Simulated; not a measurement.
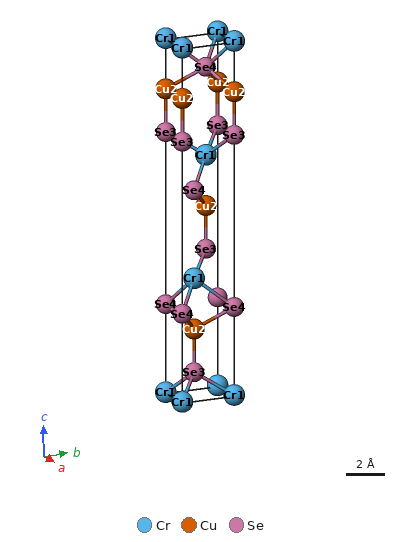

**Figure 1.** The structure as given in the input (ball-and-stick view of the cell 3 times as large as that of the calculation, set on its symmetry axes, seen slightly off an axis; atoms are numbered from 1 in the order of the input).

# Single-point calculation, with input and output: CrCuSe2

System: CrCuSe2 (R3m, 4 atoms in the cell).
Method: DFT PBE+U, scalar-relativistic, plane waves, PAW, Ueff = 3.7 eV on Cr d, spin-polarised.

The structure derives from an entry of the Crystallography Open Database. Figures and captions count atoms from 1; the log counts them from 0 in places.

## Input file
```yaml
crystal:
  lattice:
    - [1.9156835094, 1.1060203899, 6.3941894391]
    - [-1.9156835094, 1.1060203899, 6.3941894391]
    - [0.0, -2.2120407797, 6.3941894391]
  atoms:
    - { symbol: Cr, position: [-0.0039721162, -0.0039721162, -0.0039721162], spin: 3.8 }
    - { symbol: Cu, position: [0.1392755166, 0.1392755166, 0.1392755166], spin: -0.17 }
    - { symbol: Se, position: [0.2612635511, 0.2612635511, 0.2612635511] }
    - { symbol: Se, position: [0.7474330484, 0.7474330484, 0.7474330484] }
basis:
  ecutwfc: 420
  ecutrho_ratio: 4
kpoints:
  mp_grid: { grid: [10, 10, 10] }
hamiltonian:
  xc: pbe
  hubbard: { sites: [{ species: Cr, l: d, u_eff: 3.7 }] }
scf:
  occupations: { method: fermi_dirac, width: 0.05 }
  lower_state_search: "off"
output:
  forces: true
  stress: true
  eigenvalues: true
  populations: true
  hubbard: { sites: [{ species: Cr, l: d }] }
  eigenstates:
    nscf_kmesh: { grid: [10, 10, 10] }
    top_band: c60
    exchange_couplings: { magnetic: [{ species: Cr }] }
magnetization:
  spin_polarized: true
checkpoint:
  read: start.run
  write: ck
  compress: false
  write_wavefunctions: false
  write_every: 100000
```

Hardware: 8 threads of Arm Neoverse V2, 24 GiB of memory available, shared host.

Run as:
```bash
dft run input.yaml --threads 8 --pin off --max-ram 22528MiB --backend cpu --events-out ev --progress --plain --runs-dir out
```

## Log
```
Warning: checkpoint.read: spin seed differs: saved c75eb8a4ca0e…, current 1b9a440fb1ba…; the loaded state replaces the seed-built initial guess (but the starting_ns of a DFT+U solve that opens without the state's occupation matrices), so the run may converge into the producing seed's basin, or, where the symmetry group that follows from this deck's starting moments and starting_ns does not hold the saved magnetisation, lose that magnetisation at its first build. Where atoms have moved since the state was saved, this difference can also decide whether moments are moved with them. A self-consistent run of this deck without the state starts from its starting moments and, under a DFT+U term, its starting_ns
basis.fft_grid_basis auto: the FFT boxes are laid along the combinations [[1, 0, -1], [0, 1, -1], [0, 0, 1]] of the cell's own vectors, 3.831, 3.831 and 6.766 Å long. The dense box has 27×27×48 points. Along the cell's own vectors, as sized, it would have 48×48×48, 3.16 times as many. Of the 6 symmetry operations that the crystal satisfies within crystal.symmetry.tolerance (time reversal apart; of a slab, those that keep its plane) the dense box along the cell's own vectors carries 6, and the one as laid loses 4 of those. basis.fft_grid_basis: typed keeps the cell's own vectors: state it where this run's energies or levels are differenced outside the engine with another run's, or held beside a run that keeps those vectors.
Cr: projections on atomic orbitals take those of the free atom [Ne] 3s2 3p6 3d5 4s1, of charge +0.00 (hamiltonian.pseudopotentials.projection_atoms); the dataset's partial waves leave at most 7.0e-7 of an orbital's norm unspanned inside its sphere
Cu: projections on atomic orbitals take those of the free atom [Ne] 3s2 3p6 3d10 4s1, of charge +0.00 (hamiltonian.pseudopotentials.projection_atoms); the dataset's partial waves leave at most 2.0e-6 of an orbital's norm unspanned inside its sphere
Se: projections on atomic orbitals take those of the free atom [Ar] 3d10 4s2 4p4, of charge +0.00 (hamiltonian.pseudopotentials.projection_atoms); the dataset's partial waves leave at most 2.3e-6 of an orbital's norm unspanned inside its sphere
Engine: dft, aarch64-unknown-linux-gnu
Pseudopotentials: kind: paw
Pseudopotential: Cr, paw, valence charge 14, recommended cutoff 420 eV (normal), Cr.paw
Pseudopotential: Cu, paw, valence charge 19, recommended cutoff 420 eV (normal), Cu.paw
Pseudopotential: Se, paw, valence charge 16, recommended cutoff 420 eV (normal), Se.paw
Functional definition: PBE
  parameter kappa = 0.804
  parameter beta = 0.06672455060314922
  exchange = pbe_x(kappa = kappa, mu = beta*pi^2/3)
  correlation = pbe_c(beta = beta)
Crystal: 4 atoms, lattice volume = 81.287 Å³
Basis set: ecut = 420 eV, 1587 PW (Γ), FFT grids on a1−a3, a2−a3, a3, exchange–correlation on 54×54×96 points (8 copies of the dense FFT grid, shifted against one another)
Bands: 42, of which v1, the nominal top of the filled ones, is band 33 counted from 1 (32 counted from 0)
Symmetry: 6 space group operations
Space group: R3m (ITA 160), of the structure as read, at distance tolerance 4.3e-5 Å
Magnetic group: BNS 160.65 (UNI 1295), of the structure as read, at distance tolerance 4.3e-5 Å
k-points: 116 of 1000 (time reversal used)
Non-local potential: Cr, projectors of the file, l = 0: 3, l = 1: 2, l = 2: 3, l = 3: 1
Non-local potential: Cu, projectors of the file, l = 0: 3, l = 1: 2, l = 2: 3, l = 3: 1
Non-local potential: Se, projectors of the file, l = 0: 2, l = 1: 2, l = 2: 3, l = 3: 1
PAW form: soft (Blöchl's): semilocal exchange-correlation on the pseudo side does not see the compensation charge
PAW one-centre angular grid: Cr, 590 points (default); XC on 64 Gauss nodes
PAW one-centre angular grid: Cu, 590 points (default); XC on 64 Gauss nodes
PAW one-centre angular grid: Se, 590 points (default); XC on 64 Gauss nodes
Initial density: read from a saved state, or passed on in memory by an earlier SCF of this step, an earlier step, the calling program or the single point that the run made first
Starting moments: Σ|m| = 3.97 μB on 2 of 4 sites; this step starts from the density that it was given
Initial wavefunctions: pseudopotential atomic-orbital guess
Functional: x = pbe(κ = 0.804, μ = 0.2195149727645171), c = pbe(β = 0.06672455060314922)
iter 1 solved again at ethr=1.43e-7 eV; its pass at ethr=3.10e-3 eV (dr2=9.29e-5 eV) is discarded
SCF iter   1: F=—  HF=-20940.552082 eV  |F-HF|=—  |Δ(HF+E_count)|=         —  Δρ=2.17e-4 (↑2.04e-4 ↓2.17e-4)  dr2=5.74e-5  dr2_m=2.18e-5  M=3.055 μB ∫|m|=4.733 μB  β_m=0.30  ethr=1.43e-7  ⟨swp⟩=3.0  Hψ=58040  notcnv=0
preconditioner: auto → Kerker (q_TF=auto, 2.628 Å⁻¹)  [metal: Δε(μ)=0.008 eV  Ē_g=9.381 eV  σ=0.050 eV  W_gap=0.04  n_scr=28 (ndim 8)  ℏωp=22.2 eV  f_vac=0.088  D(μ)=1.38/eV (n_scr^D=2)]
spin=Collinear: Kerker preconditioning applied to the charge; magnetization (m = ρ↑ − ρ↓) channel mixes plain (no charge-response kernel on spin).
SCF iter   2: F=—  HF=-20940.552081 eV  |F-HF|=—  |Δ(HF+E_count)|=   2.83e-7  Δρ=1.62e-4 (↑1.62e-4 ↓1.07e-4)  dr2=2.44e-6  dr2_m=1.30e-5  M=3.055 μB ∫|m|=4.731 μB  β_m=0.37  ethr=8.83e-8  ⟨swp⟩=1.7  Hψ=10653  notcnv=0
SCF iter   3: F=—  HF=-20940.552083 eV  |F-HF|=—  |Δ(HF+E_count)|=   1.80e-6  Δρ=1.10e-4 (↑7.30e-5 ↓1.10e-4)  dr2=5.52e-6  dr2_m=5.44e-6  M=3.055 μB ∫|m|=4.731 μB  β_m=0.56  ethr=3.75e-9  ⟨swp⟩=2.0  Hψ=17286  notcnv=0
SCF iter   4: F=—  HF=-20940.552086 eV  |F-HF|=—  |Δ(HF+E_count)|=   2.40e-6  Δρ=6.98e-5 (↑6.98e-5 ↓2.01e-5)  dr2=3.98e-6  dr2_m=5.06e-7  M=3.055 μB ∫|m|=4.731 μB  β_m=0.48  ethr=3.75e-9  ⟨swp⟩=2.0  Hψ=17306  notcnv=0
SCF iter   5: F=—  HF=-20940.552085 eV  |F-HF|=—  |Δ(HF+E_count)|=   6.62e-7  Δρ=1.44e-5 (↑1.44e-5 ↓4.85e-6)  dr2=2.20e-7  dr2_m=2.96e-8  M=3.056 μB ∫|m|=4.731 μB  β_m=0.74  ethr=3.75e-9  ⟨swp⟩=2.0  Hψ=14485  notcnv=0
SCF iter   6: F=-20940.552085 eV  HF=-20940.552085 eV  |F-HF|=4.79e-8  |Δ(HF+E_count)|=   2.26e-8  Δρ=4.80e-6 (↑4.80e-6 ↓2.66e-6)  dr2=4.72e-8  dr2_m=1.17e-9  M=3.056 μB ∫|m|=4.731 μB  ethr=1.54e-10  ⟨swp⟩=3.3  Hψ=25972  notcnv=0
SCF 1 converged in 6 iterations: F = -20940.552085 eV  dr2 = 4.72e-8
  greatest PAW one-centre occupation: 1.000 electrons in one spin orbital (limit 2), on the Cu atom at site 1 (counted from 0), in its partial waves of l = 0
```

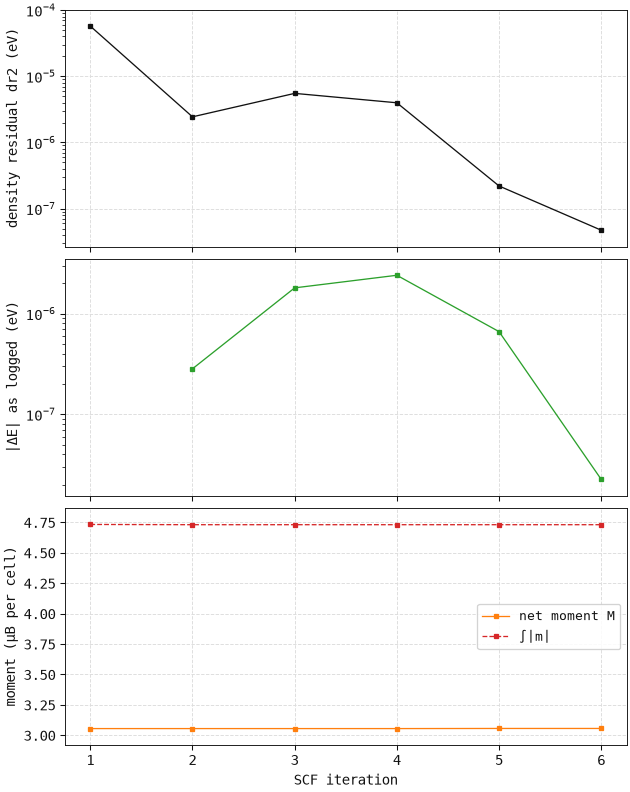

**Figure 2.** Convergence of the self-consistent field: density residual dr2, size of the energy change and magnetic moment against the SCF iteration. The residual comes down, with one marked jump up, by a factor of about 2.5, at step 3. The net moment stays at 3.1 μB per cell.

```
NSCF: frozen V_eff on 116 k-points
Exchange couplings: 0 of 3 parts done
Exchange couplings: 1 of 3 parts done
Exchange couplings: 2 of 3 parts done
Exchange couplings: 0 of 6 parts done
Exchange couplings: 1 of 6 parts done
Exchange couplings: 2 of 6 parts done
Exchange couplings: 3 of 6 parts done
Exchange couplings: 4 of 6 parts done
Exchange couplings: 5 of 6 parts done
SCF converged after 6 iterations
Magnetization: 3.0557 μB (34.0278 up, 30.9722 down)
Absolute magnetization: 4.6993 μB (∫|ρ↑−ρ↓|, with the PAW one-centre terms)
Spin contamination: 0.5819 ħ² per cell (⟨S²⟩ above its minimum at these occupations)
Per-site moments (μB) at R_I (Å): [(3.4576294253265845, 1.0596925967343649), (-0.15092806094134784, 0.9652680698468773), (-0.24585014632631924, 0.9652680698468773), (-0.1925282362527532, 1.0232000950995221)]
Free energy (F): -20940.552085 eV
Harris-Foulkes:  -20940.552085 eV  (|F-HF|=4.79e-8)
Internal energy: -20940.540628 eV  (E = F + TS)
E sigma→0 (E₀):  -20940.546356 eV
Entropy (-TS):   -0.011457 eV (-2.864 meV/atom)
Fermi energy:    9.779778 eV
--- Per-component energies (eV) ---
  E_band       = -1473.870929
  E_kinetic    = 877.422778
  E_local      = -11825.918026  (includes V_loc(G=0)·N_el)
  E_nonlocal   = -709.379075
  E_hartree    = 5473.257276
  E_xc         = -434.483179
  E_vxc        = -485.821933  (∫ρ·V_xc dr)
  E_hubbard    = 1.610667  (on-site DFT+U / exact-exchange correction)
  E_vhub       = -5.553420  (the Hubbard potential's part of the band-sum identity)
  E_paw        = -6691.410731  (= ΣΔE_a)
  E_vpaw       = -271.122786  (= ΣTr[D̂ρ^β])
  E_aug_tail   = -0.000489  (compensation charges beyond the density's cutoff)
  E_ewald      = -7631.639850
  E_smearing   = -0.011457  (= −TS)
  E_closure    = -0.000000  (closes the sum)
  Σ components = -20940.552085   (vs F -20940.552085, Δ=0.00e0)
--- Forces (eV/Å), atoms counted from 1 ---
  atom   1  Cr     0.00000000    -0.00000000    -0.00423965
  atom   2  Cu     0.00000000    -0.00000000    -0.01276163
  atom   3  Se     0.00000000     0.00000000     0.00666170
  atom   4  Se     0.00000000     0.00000000     0.01035565
  max |Σ_I F_I| component: 1.61e-5 eV/Å
--- Stress (GPa, compression-positive) ---
        0.011121       0.000000       0.000000
        0.000000       0.011121       0.000000
       -0.000000       0.000000       0.055476
  P = ⅓ Tr σ = 0.0259 GPa (0.259 kbar)
--- Band table (eV; the first three rows and the last of 232) ---
  k-point 0 ↑: bands = ["-102.1207", "-63.0511", "-59.5806", "-59.4850", "-59.4850", "-37.9241", "-37.9241", "-37.9111", "-37.9111", "-37.9028", "-37.6056", "-37.5987", "-37.5987", "-37.5823", "-37.5823", "-34.4244", "-34.4119", "-34.4119", "-4.0991", "-2.8838", "3.7301", "5.8563", "5.8563", "6.2611", "6.4757", "6.4757", "7.2638", "7.2638", "7.4138", "7.5947", "7.5947", "9.9552", "10.1271", "10.1271", "11.1186", "11.1186", "11.7647", "14.0315", "16.3272", "16.3272", "17.3971", "18.2082"]
  k-point 1 ↑: bands = ["-102.1207", "-63.0509", "-59.5806", "-59.4851", "-59.4850", "-37.9241", "-37.9241", "-37.9112", "-37.9112", "-37.9028", "-37.6055", "-37.5987", "-37.5987", "-37.5823", "-37.5822", "-34.4243", "-34.4129", "-34.4122", "-4.0214", "-2.8627", "3.8441", "5.7218", "5.9017", "6.1847", "6.4163", "6.4305", "7.2422", "7.2661", "7.3812", "7.5970", "7.6035", "9.4574", "10.0395", "10.0584", "10.6412", "11.0136", "12.5246", "14.5679", "15.9973", "16.6522", "17.4329", "17.8319"]
  k-point 2 ↑: bands = ["-102.1207", "-63.0507", "-59.5806", "-59.4851", "-59.4851", "-37.9241", "-37.9239", "-37.9112", "-37.9112", "-37.9027", "-37.6054", "-37.5987", "-37.5987", "-37.5822", "-37.5820", "-34.4238", "-34.4153", "-34.4127", "-3.8046", "-2.8067", "4.1599", "5.3472", "5.8146", "6.0011", "6.3539", "6.3958", "7.2151", "7.2523", "7.2801", "7.6283", "7.6421", "8.7508", "9.5523", "9.7804", "10.3389", "10.8025", "13.5882", "14.9566", "16.1492", "16.7778", "17.4437", "18.0952"]
  k-point 115 ↓: bands = ["-102.3052", "-59.7648", "-59.6638", "-59.6638", "-59.3717", "-37.9567", "-37.9567", "-37.9495", "-37.9495", "-37.9451", "-37.6512", "-37.6479", "-37.6479", "-37.6429", "-37.6429", "-30.8016", "-30.7792", "-30.7792", "-4.0570", "-3.4851", "5.1494", "6.1097", "6.3271", "6.3271", "7.3671", "7.3671", "8.1499", "8.4910", "8.4910", "9.4827", "9.4827", "12.4176", "13.1594", "13.1594", "14.1648", "14.1648", "14.3247", "15.5585", "15.9861", "17.1937", "17.1937", "18.6571"]
Occupation matrices written to [file]
--- Löwdin populations: 4 sites ---
  site symbol       q [e]    m [muB]
     0     Cr     13.2693     3.9269
     1     Cu     18.3893    -0.1143
     2     Se     16.4709    -0.4743
     3     Se     16.5978    -0.3252
  spilling = 0.004194 (of n_electrons = 65.000000)
--- Occupation matrices: 1 shell (run DFT+U table (all-electron-ortho-atomic); ε = 2.19e-3) ---
  Cr0 d_3D: site group C3v (3m)
  Cr0 d_3D up     Tr n = 4.2999  λ = 0.670 0.670 0.984 0.987 0.987  [2× xz 0.33 E(1.00) | z2 1.00 A1(1.00) | 2× x2-y2 0.33 E(1.00)]
  Cr0 d_3D dn     Tr n = 0.4432  λ = 0.039 0.039 0.052 0.157 0.157  [2× x2-y2 0.32 E(1.00) | z2 1.00 A1(1.00) | 2× xz 0.32 E(1.00)]
  Tr n, λ and their labels are of the run-group-symmetrised matrices; stabiliser: 6 of 12 elements of G0×{1,Θ} (closed), max defect 2.5e-15 at τ = 4.7e-4
```

## File populations.tsv
```
# site	symbol	l	j	q_up	q_dn
# orbitals = lowdin
# n_electrons = 65.000000
# spilling = 0.004194
# projection_atom_Cr: [Ne] 3s2 3p6 3d5 4s1
# projection_atom_Cu: [Ne] 3s2 3p6 3d10 4s1
# projection_atom_Se: [Ar] 3d10 4s2 4p4
0	Cr	0_3S	-	0.997732	0.998042
0	Cr	0_4S	-	0.302814	0.232642
0	Cr	1_3P	-	2.998030	2.998773
0	Cr	2_3D	-	4.299566	0.441740
1	Cu	0_3S	-	0.998586	0.998530
1	Cu	0_4S	-	0.320917	0.312887
1	Cu	1_3P	-	2.999261	2.999471
1	Cu	2_3D	-	4.818740	4.940936
2	Se	0_4S	-	0.904175	0.903392
2	Se	1_4P	-	2.094177	2.569271
2	Se	2_3D	-	4.999975	4.999926
3	Se	0_4S	-	0.919362	0.913728
3	Se	1_4P	-	2.216943	2.547842
3	Se	2_3D	-	4.999969	4.999938
```

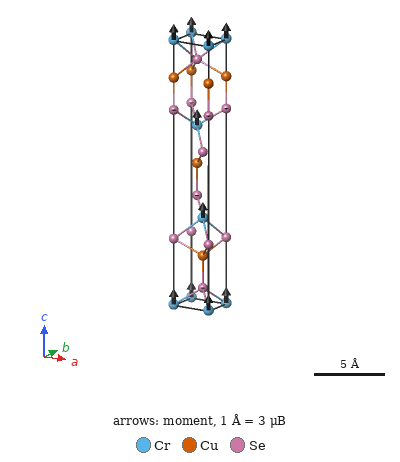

**Figure 3.** Magnetic moments of the sites as black arrows (ball-and-stick view of the cell 3 times as large as that of the calculation, set on its symmetry axes, seen slightly off an axis); small moments hardly show. The run is collinear, so the axis drawn is arbitrary. Site moments: Cr1 (3.46 μB); Se3 (−0.25 μB); Se4 (−0.19 μB); Cu2 (−0.15 μB). They are counted near the atoms and needn't add up to the moment of the cell. Atoms are counted from 1 in the order of the input.

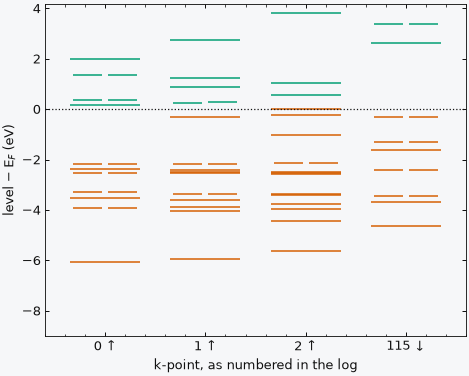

**Figure 4.** Kohn–Sham levels near the Fermi level (dotted) at the few k-points that the log prints; levels within 0.02 eV of each other stand side by side. The system is metallic on the full mesh.

## Summary

```json
{"quantity": "outcome", "value": "converged"}
{"quantity": "space group (tolerance 0.01 Å)", "value": "R3m (160)"}
{"quantity": "electrons treated", "value": "65"}
{"quantity": "free energy", "value": "−20940.5521 eV"}
{"quantity": "Fermi energy", "value": "9.780 eV"}
{"quantity": "gap on the k-point mesh", "value": "none (metallic)"}
{"quantity": "net moment of the cell", "value": "3.06 μB"}
{"quantity": "integrated absolute moment", "value": "4.70 μB"}
{"quantity": "pressure", "value": "0.03 GPa"}
{"quantity": "largest force (length of the vector)", "value": "0.013 eV/Å"}
{"quantity": "wall time", "value": "7.1 min (CPU time 56 min)"}
{"quantity": "peak memory", "value": "4.1 GiB"}
```
